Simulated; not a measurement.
# Li9S3N (Pm-3m): S_i (8-fold void), q = 0

One charge state (0) of a self-interstitial in Li9S3N (Pm-3m), run in a cell of 104 host atoms with 1 S put in.

Calculated with an electronic-structure code; plane-wave PAW DFT, PBEsol and LDA; relaxation and single points of a defect supercell.

## (1) The structure

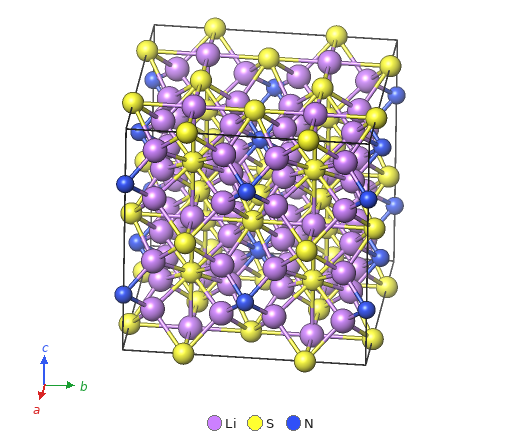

Start, viewed slightly off an axis; lithium purple, sulfur yellow, nitrogen blue. Some periodic images of atoms are drawn too.

The cell holds 105 atoms: 72 Li, 25 S and 8 N. Its edges and angles: a = 10.909 Å, b = 10.909 Å, c = 10.909 Å, α = 90.0°, β = 90.0°, γ = 90.0°. It derives from Li9S3N (space group Pm-3m). Nearest the centre at fractional (0.000, 0.000, 0.250): S105 at 0.00 Å, Li9 at 2.28 Å, Li53 at 2.28 Å, Li34 at 2.28 Å, Li81 at 2.28 Å, Li57 at 2.28 Å, Li30 at 2.28 Å, Li2 at 2.28 Å.

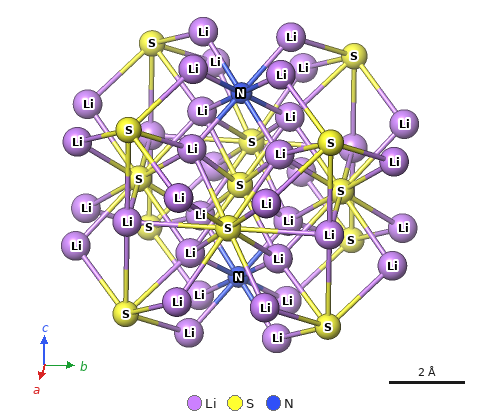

The atoms within 5 Å of the centre.

The host's dielectric constants go in as inputs: 4.54 for the electrons alone, 11.18 with the ions, from a response run on this crystal (DFPT, PBEsol) at that run's own cell.

The cell's shortest repeat is 10.9 Å.

Spin is on, and the cell's moment is fixed at 2 μB.

## (2) Geometry, PBEsol

Random displacements of about 0.05 Å break the site symmetry at the start, so that the relaxation can reach a distorted minimum if there is one. Forces are taken at one point at (¼, ¼, ¼). The moment is locked at 2 μB to get this spin state; other moments, where tried, are runs of their own.

Input file q0_M2.relax/input.yaml:

```yaml
crystal:
  lattice:
    - [5.45472802, 0.0, 0.0]
    - [0.0, 5.45472802, 0.0]
    - [0.0, 0.0, 5.45472802]
  atoms:
    - { symbol: Li, position: [0.78303726, 0.21696274, 0.78303726] }
    - { symbol: Li, position: [0.21696274, 0.21696274, 0.21696274] }
    - { symbol: Li, position: [0.78303726, 0.78303726, 0.78303726] }
    - { symbol: Li, position: [0.21696274, 0.78303726, 0.21696274] }
    - { symbol: Li, position: [0.78303726, 0.21696274, 0.21696274] }
    - { symbol: Li, position: [0.78303726, 0.78303726, 0.21696274] }
    - { symbol: Li, position: [0.5, 0.5, 0.5] }
    - { symbol: Li, position: [0.21696274, 0.78303726, 0.78303726] }
    - { symbol: Li, position: [0.21696274, 0.21696274, 0.78303726] }
    - { symbol: S, position: [0.5, 0.5, 0.0] }
    - { symbol: S, position: [0.0, 0.5, 0.5] }
    - { symbol: S, position: [0.5, 0.0, 0.5] }
    - { symbol: "N", position: [0.0, 0.0, 0.0] }
  supercell: [2, 2, 2]
  defects: [{ interstitial: { symbol: S, position: [0.0, 0.0, 0.25] } }]
basis:
  ecutwfc: 420
  xc_grid: 2
hamiltonian:
  xc: pbesol
kpoints:
  mp_grid: { grid: [1, 1, 1], shift: [0.25, 0.25, 0.25] }
magnetization:
  spin_polarized: true
  initial_magnetization: 2
  spin_locking: { lock_magnetization: hard }
scf:
  occupations: { method: fixed }
  max_iter: 100
output:
  forces: true
  charged_corrections: { epsilon: 4.54, static_epsilon: 11.18 }
relax:
  f_tol: 0.02
  max_steps: 80
  random_displacement: { amplitude: 0.05, seed: 7156 }
checkpoint:
  write: "../q0_M2.relax.run"
  compress: false
  write_wavefunctions: true
  write_every: 100000
```

Launch:

```bash
$ dft run input.yaml --threads 4 --pin off --max-ram 7536MiB --backend cpu --events-out ev --progress --plain --runs-dir out
```

Numbers of over 12 decimals in the logs are rounded to 6 here.

The program printed:

```text
[... repeated set-up lines and file paths are left out, and long positions are rounded to six places ...]
Engine: dft, aarch64-unknown-linux-gnu
Pseudopotentials: kind: paw
Pseudopotential: Li, paw, valence charge 3, recommended cutoff 420 eV (normal), Li.paw
Pseudopotential: S, paw, valence charge 6, recommended cutoff 420 eV (normal), S.paw
Pseudopotential: N, paw, valence charge 5, recommended cutoff 420 eV (normal), N.paw
Functional definition: PBEsol
  exchange = pbesol_x
  correlation = pbesol_c
Crystal: 105 atoms, lattice volume = 1298.402 Å³
Basis set: ecut = 420 eV, 25413 PW (Γ), exchange–correlation on 150×150×150 points (8 copies of the dense FFT grid, shifted against one another)
Bands: 309, of which v1, the nominal top of the filled ones, is band 203 counted from 1 (202 counted from 0)
Symmetry: 1 space group operations
k-points: 1
Non-local potential: Li, projectors of the file, l = 0: 3, l = 1: 2, l = 2: 1
Non-local potential: S, projectors of the file, l = 0: 2, l = 1: 2, l = 2: 2
Non-local potential: N, projectors of the file, l = 0: 2, l = 1: 2, l = 2: 1
PAW form: soft (Blöchl's): semilocal exchange-correlation on the pseudo side does not see the compensation charge
PAW frozen core: S, regenerated for the run's functional, and the local potential with it (the file was generated under x = pbe(κ = 0.804, μ = 0.219515), c = pbe(β = 0.066725))
PAW frozen core: N, regenerated for the run's functional, and the local potential with it (the file was generated under x = pbe(κ = 0.804, μ = 0.219515), c = pbe(β = 0.066725))
PAW one-centre angular grid: Li, 110 points (default); XC on 64 Gauss nodes
PAW one-centre angular grid: S, 110 points (default); XC on 64 Gauss nodes
PAW one-centre angular grid: N, 110 points (default); XC on 64 Gauss nodes
Initial density: superposition of atomic densities (chi_scale 0.1, normalization cell, long waves kept (reshape's long-wave potential 0.25 eV rms))
Starting moments: Σ|m| = 2 μB on 105 of 105 sites
Initial wavefunctions: pseudopotential atomic-orbital guess
Functional: x = pbesol(κ = 0.804, μ = 0.123457), c = pbesol(β = 0.046)
SCF iter   1: F=—  HF=-39887.717233 eV  |F-HF|=—  |Δ(HF+E_count)|=         —  Δρ=2.35e-2 (↑2.03e-2 ↓2.35e-2)  dr2=5.53e1  dr2_m=2.56e-1  M=2.000 μB ∫|m|=2.010 μB  β_m=0.30  ethr=3.10e-3  ⟨swp⟩=5.0  Hψ=1866  notcnv=0  defer=203
preconditioner: auto → Resta (q_TF=auto, 2.248 Å⁻¹)  ε∞=3.2  [insulator: Δε(μ)=1.095 eV  Ē_g=11.121 eV  n_scr=250 (ndim 8)  ℏωp=16.7 eV  f_vac=0.000  ε∞_Penn≈3.2]
spin=Collinear: Resta preconditioning applied to the charge; magnetization (m = ρ↑ − ρ↓) channel mixes plain (no charge-response kernel on spin).
SCF iter   2: F=—  HF=-39876.538323 eV  |F-HF|=—  |Δ(HF+E_count)|=    1.12e1  Δρ=1.39e-2 (↑1.16e-2 ↓1.39e-2)  dr2=1.58e1  dr2_m=1.53e-1  M=2.000 μB ∫|m|=2.014 μB  β_m=0.43  ethr=3.10e-3  ⟨swp⟩=2.0  Hψ=902  notcnv=0  defer=204
SCF iter   3: F=—  HF=-39872.955246 eV  |F-HF|=—  |Δ(HF+E_count)|=    3.58e0  Δρ=1.04e-2 (↑6.39e-3 ↓1.04e-2)  dr2=3.88e0  dr2_m=1.85e-1  M=2.000 μB ∫|m|=2.041 μB  β_m=0.61  ethr=3.10e-3  ⟨swp⟩=2.5  Hψ=737  notcnv=0  defer=207
SCF iter   4: F=—  HF=-39872.612277 eV  |F-HF|=—  |Δ(HF+E_count)|=   3.43e-1  Δρ=8.60e-3 (↑4.67e-3 ↓8.60e-3)  dr2=3.95e0  dr2_m=9.18e-2  M=2.000 μB ∫|m|=2.092 μB  β_m=0.56  ethr=9.56e-4  ⟨swp⟩=2.0  Hψ=891  notcnv=0  defer=208
SCF iter   5: F=—  HF=-39872.195132 eV  |F-HF|=—  |Δ(HF+E_count)|=   4.17e-1  Δρ=4.28e-3 (↑1.20e-3 ↓4.28e-3)  dr2=5.21e-1  dr2_m=4.71e-2  M=2.000 μB ∫|m|=2.086 μB  β_m=0.55  ethr=9.56e-4  ⟨swp⟩=2.5  Hψ=635  notcnv=0  defer=208
SCF iter   6: F=—  HF=-39872.176427 eV  |F-HF|=—  |Δ(HF+E_count)|=   1.87e-2  Δρ=3.30e-3 (↑6.56e-4 ↓3.30e-3)  dr2=3.35e-1  dr2_m=3.15e-2  M=2.000 μB ∫|m|=2.095 μB  β_m=0.46  ethr=1.28e-4  ⟨swp⟩=2.0  Hψ=776  notcnv=0  defer=205
SCF iter   7: F=—  HF=-39872.155340 eV  |F-HF|=—  |Δ(HF+E_count)|=   2.11e-2  Δρ=1.79e-3 (↑4.44e-4 ↓1.79e-3)  dr2=6.77e-2  dr2_m=1.11e-2  M=2.000 μB ∫|m|=2.099 μB  β_m=0.64  ethr=8.26e-5  ⟨swp⟩=2.0  Hψ=554  notcnv=0  defer=206
SCF iter   8: F=—  HF=-39872.153648 eV  |F-HF|=—  |Δ(HF+E_count)|=   1.69e-3  Δρ=7.71e-4 (↑1.88e-4 ↓7.71e-4)  dr2=1.38e-2  dr2_m=2.12e-3  M=2.000 μB ∫|m|=2.110 μB  β_m=0.74  ethr=1.67e-5  ⟨swp⟩=2.5  Hψ=653  notcnv=0  defer=208
SCF iter   9: F=—  HF=-39872.153050 eV  |F-HF|=—  |Δ(HF+E_count)|=   5.99e-4  Δρ=3.25e-4 (↑1.25e-4 ↓3.25e-4)  dr2=2.88e-3  dr2_m=3.34e-4  M=2.000 μB ∫|m|=2.116 μB  β_m=0.70  ethr=3.40e-6  ⟨swp⟩=2.0  Hψ=656  notcnv=0  defer=208
SCF iter  10: F=—  HF=-39872.151914 eV  |F-HF|=—  |Δ(HF+E_count)|=   1.14e-3  Δρ=1.71e-4 (↑7.24e-5 ↓1.71e-4)  dr2=7.53e-4  dr2_m=8.67e-5  M=2.000 μB ∫|m|=2.119 μB  β_m=0.67  ethr=7.09e-7  ⟨swp⟩=2.0  Hψ=860  notcnv=0  defer=208
SCF iter  11: F=—  HF=-39872.151888 eV  |F-HF|=—  |Δ(HF+E_count)|=   2.65e-5  Δρ=8.29e-5 (↑3.91e-5 ↓8.29e-5)  dr2=2.16e-4  dr2_m=1.83e-5  M=2.000 μB ∫|m|=2.120 μB  β_m=0.60  ethr=1.86e-7  ⟨swp⟩=2.0  Hψ=657  notcnv=0  defer=208
SCF iter  12: F=—  HF=-39872.151880 eV  |F-HF|=—  |Δ(HF+E_count)|=   7.18e-6  Δρ=4.50e-5 (↑2.36e-5 ↓4.50e-5)  dr2=7.75e-5  dr2_m=4.86e-6  M=2.000 μB ∫|m|=2.122 μB  β_m=0.52  ethr=5.32e-8  ⟨swp⟩=2.5  Hψ=682  notcnv=0  defer=208
SCF iter  13: F=—  HF=-39872.151874 eV  |F-HF|=—  |Δ(HF+E_count)|=   6.10e-6  Δρ=1.19e-5 (↑9.52e-6 ↓1.19e-5)  dr2=3.09e-6  dr2_m=6.40e-7  M=2.000 μB ∫|m|=2.121 μB  β_m=0.54  ethr=2.46e-9  ⟨swp⟩=2.0  Hψ=1507  notcnv=0
SCF iter  14: F=—  HF=-39872.151875 eV  |F-HF|=—  |Δ(HF+E_count)|=   8.01e-7  Δρ=1.01e-5 (↑4.54e-6 ↓1.01e-5)  dr2=1.78e-6  dr2_m=4.32e-7  M=2.000 μB ∫|m|=2.121 μB  β_m=0.61  ethr=7.61e-10  ⟨swp⟩=3.0  Hψ=1294  notcnv=0
SCF iter  15: F=-39872.151875 eV  HF=-39872.151875 eV  |F-HF|=4.00e-7  |Δ(HF+E_count)|=   3.34e-7  Δρ=4.14e-6 (↑1.54e-6 ↓4.14e-6)  dr2=5.81e-7  dr2_m=4.46e-8  M=2.000 μB ∫|m|=2.121 μB  ethr=4.39e-10  ⟨swp⟩=3.0  Hψ=1294  notcnv=0
SCF 1 converged in 15 iterations: F = -39872.151875 eV  dr2 = 5.81e-7
  greatest PAW one-centre occupation: 1.000 electrons in one spin orbital (limit 2), on the Li atom at site 33 (counted from 0), in its partial waves of l = 0
relax step   1: F+E_penalty+E_count = -39872.15187499 eV  Δ(F+E_penalty+E_count) = +0.000e0 eV  max|allowed force component| = 2.167e0 eV/Å  Δτ_max = 0.0000 Å  (15 SCF iters, dr2 threshold 1.00e-5 eV, accepted)
[... the SCF cycles and remarks between the steps are left out from here to the last step ...]
relax step   2: F+E_penalty+E_count = -39873.51262310 eV  Δ(F+E_penalty+E_count) = -1.361e0 eV  max|allowed force component| = 7.236e-1 eV/Å  Δτ_max = 0.1946 Å  (7 SCF iters, dr2 threshold 1.00e-4 eV, accepted)
relax step   3: F+E_penalty+E_count = -39873.79502500 eV  Δ(F+E_penalty+E_count) = -2.824e-1 eV  max|allowed force component| = 1.895e-1 eV/Å  Δτ_max = 0.1691 Å  (8 SCF iters, dr2 threshold 3.27e-5 eV, accepted)
relax step   4: F+E_penalty+E_count = -39873.62993822 eV  Δ(F+E_penalty+E_count) = +1.651e-1 eV  max|allowed force component| = 3.412e-1 eV/Å  Δτ_max = 0.1833 Å  (9 SCF iters, dr2 threshold 2.46e-6 eV, rejected (line search))
relax step   5: F+E_penalty+E_count = -39873.85486556 eV  Δ(F+E_penalty+E_count) = -5.984e-2 eV  max|allowed force component| = 6.462e-2 eV/Å  Δτ_max = 0.0916 Å  (9 SCF iters, accepted)
relax step   6: F+E_penalty+E_count = -39873.79238794 eV  Δ(F+E_penalty+E_count) = +6.248e-2 eV  max|allowed force component| = 3.737e-1 eV/Å  Δτ_max = 0.1000 Å  (10 SCF iters, rejected (line search))
relax step   7: F+E_penalty+E_count = -39873.86734945 eV  Δ(F+E_penalty+E_count) = -1.248e-2 eV  max|allowed force component| = 2.090e-2 eV/Å  Δτ_max = 0.0351 Å  (9 SCF iters, accepted)
relax step   8: F+E_penalty+E_count = -39873.86734363 eV  Δ(F+E_penalty+E_count) = +5.815e-6 eV  max|allowed force component| = 8.393e-2 eV/Å  Δτ_max = 0.0265 Å  (8 SCF iters, rejected (line search))
SCF iter   1: F=—  HF=-39873.870955 eV  |F-HF|=—  |Δ(HF+E_count)|=         —  Δρ=4.57e-4 (↑1.78e-4 ↓4.57e-4)  dr2=6.90e-3  dr2_m=5.86e-4  M=2.000 μB ∫|m|=2.149 μB  β_m=0.30  ethr=1.29e-5  ⟨swp⟩=5.0  Hψ=1032  notcnv=0  defer=208
SCF iter   2: F=—  HF=-39873.870435 eV  |F-HF|=—  |Δ(HF+E_count)|=   5.20e-4  Δρ=2.15e-4 (↑1.62e-4 ↓2.15e-4)  dr2=1.29e-3  dr2_m=1.40e-4  M=2.000 μB ∫|m|=2.148 μB  β_m=0.34  ethr=1.70e-6  ⟨swp⟩=2.0  Hψ=850  notcnv=0  defer=208
SCF iter   3: F=—  HF=-39873.870386 eV  |F-HF|=—  |Δ(HF+E_count)|=   4.87e-5  Δρ=1.58e-4 (↑9.65e-5 ↓1.58e-4)  dr2=5.86e-4  dr2_m=9.27e-5  M=2.000 μB ∫|m|=2.148 μB  β_m=0.51  ethr=3.17e-7  ⟨swp⟩=2.0  Hψ=632  notcnv=0  defer=200
SCF iter   4: F=—  HF=-39873.870406 eV  |F-HF|=—  |Δ(HF+E_count)|=   1.92e-5  Δρ=2.64e-5 (↑2.64e-5 ↓2.58e-5)  dr2=2.46e-5  dr2_m=2.88e-6  M=2.000 μB ∫|m|=2.148 μB  β_m=0.58  ethr=1.44e-7  ⟨swp⟩=2.0  Hψ=680  notcnv=0  defer=200
SCF iter   5: F=—  HF=-39873.869486 eV  |F-HF|=—  |Δ(HF+E_count)|=   9.20e-4  Δρ=1.09e-5 (↑1.07e-5 ↓1.09e-5)  dr2=5.92e-6  dr2_m=1.87e-7  M=2.000 μB ∫|m|=2.148 μB  β_m=0.56  ethr=6.05e-9  ⟨swp⟩=2.0  Hψ=680  notcnv=0  defer=200
SCF iter   6: F=—  HF=-39873.869485 eV  |F-HF|=—  |Δ(HF+E_count)|=   4.29e-7  Δρ=5.01e-6 (↑4.06e-6 ↓5.01e-6)  dr2=7.14e-7  dr2_m=5.87e-8  M=2.000 μB ∫|m|=2.148 μB  β_m=0.65  ethr=1.46e-9  ⟨swp⟩=2.0  Hψ=654  notcnv=0  defer=200
iter 7 did not close the SCF: its close was put off for a magnetic moment that had not settled (scf_convergence_deferred on its scf_iter line)
SCF iter   7: F=-39873.869485 eV  HF=-39873.869485 eV  |F-HF|=7.40e-9  |Δ(HF+E_count)|=   1.60e-7  Δρ=1.46e-6 (↑1.08e-6 ↓1.46e-6)  dr2=5.76e-8  dr2_m=5.43e-9  M=2.000 μB ∫|m|=2.148 μB  β_m=0.75  ethr=2.46e-11  ⟨swp⟩=2.0  Hψ=1518  notcnv=0
SCF iter   8: F=-39873.869485 eV  HF=-39873.869485 eV  |F-HF|=2.29e-8  |Δ(HF+E_count)|=   2.81e-8  Δρ=6.92e-7 (↑6.92e-7 ↓6.82e-7)  dr2=2.92e-8  dr2_m=2.59e-10  M=2.000 μB ∫|m|=2.148 μB  ethr=1.42e-11  ⟨swp⟩=1.0  Hψ=1306  notcnv=0
SCF 9 converged in 8 iterations: F = -39873.869485 eV  dr2 = 2.92e-8
relax step   9: F+E_penalty+E_count = -39873.86948536 eV  Δ(F+E_penalty+E_count) = -2.136e-3 eV  max|allowed force component| = 1.063e-2 eV/Å  Δτ_max = 0.0129 Å  (8 SCF iters, accepted)
NSCF: frozen V_eff on 1 k-points
the band table was solved once a step of the walk had ended and its energy, with any forces and stress, was formed, with the checks that follow a solve (2952 applications of the Hamiltonian). They found nothing against the state; [...]
SCF converged after 8 iterations
Stability checked in part: among states of this total moment the steps that led to this state did not find it unstable. No probe was made; neither looks for a lower state of another moment (fixed_total_moment; see scf.lower_state_search)
Magnetization: 2.0000 μB (204.0000 up, 202.0000 down)
Absolute magnetization: 2.1464 μB (∫|ρ↑−ρ↓|, with the PAW one-centre terms)
Spin contamination: 0.0056 ħ² per cell (⟨S²⟩ above its minimum at these occupations)
Per-site moments (μB) at R_I (Å): [(0.0016185, 0.847486), (0.00159659, 0.891863), (0.00012091, 0.843139), [... 102 left out ...]
Free energy (F): -39873.869485 eV
Harris-Foulkes:  -39873.869485 eV  (|F-HF|=2.29e-8)
Internal energy: -39873.869485 eV  (E = F + TS)
E sigma→0 (E₀):  -39873.869485 eV
Fermi energy:    4.261813 (↑ 4.218486, ↓ 4.261813) eV
--- Per-component energies (eV) ---
  E_band       = -5901.170527
  E_kinetic    = 5372.395536
  E_local      = -12759.951523  (includes V_loc(G=0)·N_el)
  E_nonlocal   = -1303.581529
  E_hartree    = 3884.330589
  E_xc         = -3701.323045
  E_vxc        = -3861.208860  (∫ρ·V_xc dr)
  E_paw        = -16995.211216  (= ΣΔE_a)
  E_vpaw       = -1117.492176  (= ΣTr[D̂ρ^β])
  E_aug_tail   = 0.002044  (compensation charges beyond the density's cutoff)
  E_ewald      = -14372.303863
  E_core_change = 1.773523  (= ΣΔE_core)
  E_smearing   = -0.000000  (= −TS)
  E_closure    = 0.000000  (closes the sum)
  Σ components = -39873.869485   (vs F -39873.869485, Δ=0.00e0)
--- Forces (eV/Å), atoms counted from 1 ---
  atom   1  Li    -0.00083075     0.00102796    -0.00081663
  atom   2  Li     0.00137102    -0.00037491    -0.00645757
  [... 6 atoms left out ...]
  atom   9  Li     0.00254203     0.00380574     0.00004962
  [... 20 atoms left out ...]
  atom  30  Li    -0.00049539     0.00229775     0.00188471
  [... 3 atoms left out ...]
  atom  34  Li     0.00368901    -0.00375362    -0.00370446
  [... 2 atoms left out ...]
  atom  37  S     -0.00968069    -0.00075483    -0.00210767
  [... 15 atoms left out ...]
  atom  53  Li    -0.00103162     0.00024089    -0.00151844
  [... 3 atoms left out ...]
  atom  57  Li     0.00253034    -0.00129179     0.00254022
  [... 23 atoms left out ...]
  atom  81  Li    -0.00400025    -0.00226053     0.00130582
  [... 2 atoms left out ...]
  atom  84  Li    -0.00225202     0.00194234    -0.00178702
  [... 20 atoms left out ...]
  atom 105  S      0.00321555     0.00601251     0.00285218
  max |Σ_I F_I| component: 1.43e-5 eV/Å
--- Band table (eV) ---
  k-point 0 ↑: bands = ["-41.4234", "-41.4229", "-41.4175", "-41.4173", [... 301 left out ...] "11.9675", "11.9899", "12.0058", "12.0314"]
  k-point 0 ↓: bands = ["-41.4234", "-41.4229", "-41.4175", "-41.4173", [... 301 left out ...] "11.9757", "12.0022", "12.0157", "12.0391"]
--- Relaxed structure (9 steps of the walk, 6 accepted, 0 SCFs on fresh bases) ---
  F+E_penalty+E_count = -39873.86948536 eV   max|allowed force component| = 1.063e-2 eV/Å
  atoms:
    - { symbol: Li, position: [0.392285, 0.108886, 0.391224] }
    - { symbol: Li, position: [0.109435, 0.114904, 0.107283] }
    [... 6 atoms left out ...]
    - { symbol: Li, position: [0.109798, 0.114012, 0.391455] }
    [... 20 atoms left out ...]
    - { symbol: Li, position: [0.109959, 0.885254, 0.105162] }
    [... 3 atoms left out ...]
    - { symbol: Li, position: [0.110034, 0.885142, 0.393705] }
    [... 2 atoms left out ...]
    - { symbol: S, position: [0.002998, 0.721666, 0.249491] }
    [... 15 atoms left out ...]
    - { symbol: Li, position: [0.890926, 0.115663, 0.393442] }
    [... 3 atoms left out ...]
    - { symbol: Li, position: [0.889834, 0.115152, 0.104710] }
    [... 23 atoms left out ...]
    - { symbol: Li, position: [0.890689, 0.886173, 0.391857] }
    [... 2 atoms left out ...]
    - { symbol: Li, position: [0.890955, 0.885720, 0.107097] }
    [... 20 atoms left out ...]
    - { symbol: S, position: [-0.000153, 0.000179, 0.249112] }
```

Wall time 6.4 min (4 threads of Arm Neoverse V2, shared host); peak memory 4.1 GiB; 25 min of CPU time.

Relaxation path:

| step | energy less that of the first step (eV) | largest force component (eV/Å) |
| --- | --- | --- |
| 1 | 0.0000 | 2.1668 |
| 2 | -1.3607 | 0.7236 |
| 3 | -1.6431 | 0.1895 |
| 4 | -1.4781 | 0.3412 |
| 5 | -1.7030 | 0.0646 |
| 6 | -1.6405 | 0.3737 |
| 7 | -1.7155 | 0.0209 |
| 8 | -1.7155 | 0.0839 |
| 9 | -1.7176 | 0.0106 |

Relaxation steps 4, 6, 8 were tried and not accepted.

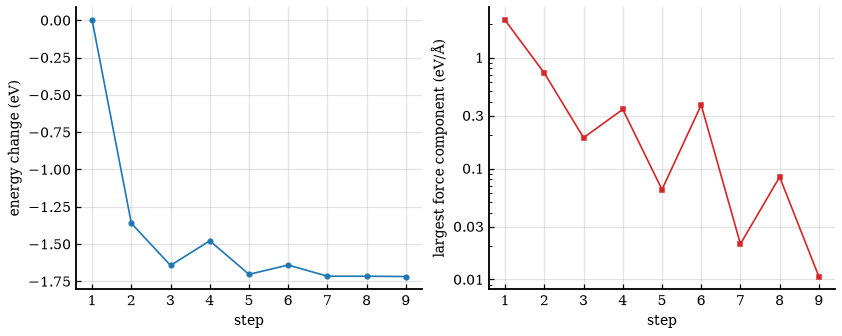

Energy and largest force along the relaxation.

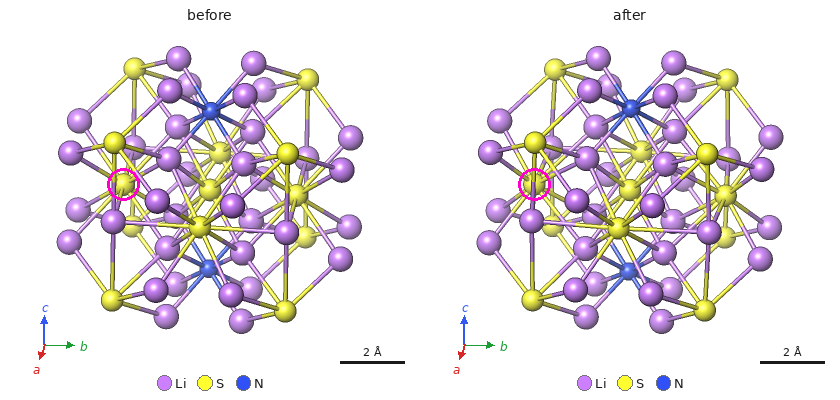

Before and after: the atoms that start within 5 Å of the centre. S37, which moves most, is ringed if it is among them.

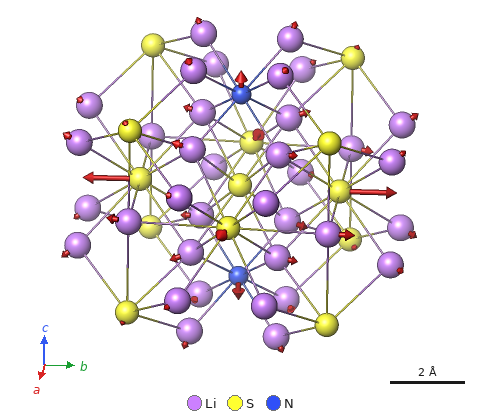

Displacements in the relaxation from the typed sites near the centre, exaggerated, the mean shift taken out; the longest in the cell stands for 0.31 Å.

The atoms that moved most (Å, from the sites as typed, ahead of the random displacement, the mean shift of all atoms taken out):

| atom | dx | dy | dz | length |
| --- | --- | --- | --- | --- |
| S37 | 0.030 | -0.312 | 0.001 | 0.314 |
| S11 | -0.027 | 0.312 | -0.001 | 0.313 |
| S64 | -0.131 | 0.035 | 0.000 | 0.136 |
| S12 | 0.129 | -0.034 | 0.001 | 0.133 |
| N13 | -0.001 | 0.002 | -0.124 | 0.124 |
| N26 | 0.001 | -0.003 | 0.122 | 0.122 |
| Li7 | 0.004 | 0.108 | 0.003 | 0.109 |
| Li85 | -0.008 | -0.108 | 0.000 | 0.108 |

The largest force component ends at 0.0106 eV/Å, within the tolerance of 0.02 eV/Å. The energy fell by 1.72 eV, counted from the randomly displaced start.

Neighbours of S105 at the end:

| atom | distance (Å) |
| --- | --- |
| Li84 | 2.317 |
| Li2 | 2.322 |
| Li81 | 2.322 |
| Li9 | 2.322 |
| Li53 | 2.341 |
| Li30 | 2.341 |
| Li57 | 2.344 |
| Li34 | 2.347 |

(Part 1 of 2 ends here.)

[Logs are printed without paths, hosts, clocks, repeated set-up lines and the standing remarks that a program may print on its own settings, such as how far it seeks lower states.]

[Hosts, paths, dates, database ids (printed as entryN), source tags and the programs' standing remarks are cut or masked in the printed files.]

[A defect's name tells the site on which it was built; relaxed atoms can leave that site.]

[For some hosts the program warned that the k-mesh of the response run may be too coarse for force constants and the static dielectric constant; such warnings are not shown here.]
